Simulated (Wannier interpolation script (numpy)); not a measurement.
# LaZn under strain: spin Hall conductivity

LaZn in the cubic space group Pm3̄m; a = 3.750 Å. The sum runs over 68 × 68 × 68 k-points of a Wannier model, built from a PBE run with spin–orbit coupling in the unnamed code on 4 × 4 × 4 points, with Fermi occupations at 300 K. σ^z_xy is the flow along x of spin along z, driven by a field along y. Values are in (ħ/e) S/cm and double in the other common unit, ħ/2e. The other runs scale all edges of this cell.

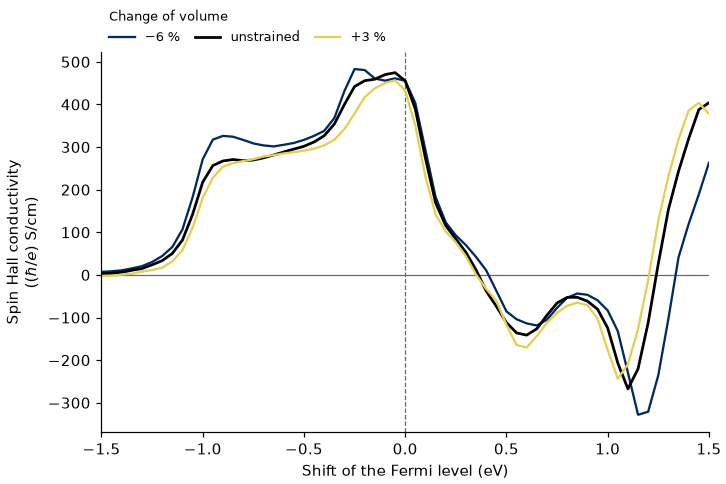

| change of volume | cell volume (Å³) | spin Hall conductivity σ^z_xy at the Fermi level ((ħ/e) S/cm) |
| --- | --- | --- |
| −6 % | 49.57 | 456 |
| unstrained | 52.73 | 456 |
| +3 % | 54.32 | 433 |

At the Fermi level the spin Hall conductivity σ^z_xy stays within 433 to 456 (ħ/e) S/cm over the series. Each curve has its own Fermi level as zero. Impurity scattering (skew scattering, side jump) isn't included. Whether LaZn has this structure at room temperature isn't tested here.

Values given without a source come from calculations.

Measured cost of the runs behind these results (Wannier interpolation script, sums over meshes up to 68×68×68, PBE, spin-orbit, LaZn, 2 atoms, k-mesh 4×4×4, cutoff 420 eV): 3 runs, 76 to 87 s each, on 4 threads of Intel Xeon Platinum 8488C (Sapphire Rapids), shared host.

Each time is that of one step. Some steps read the files of earlier runs, which need not all be listed here.
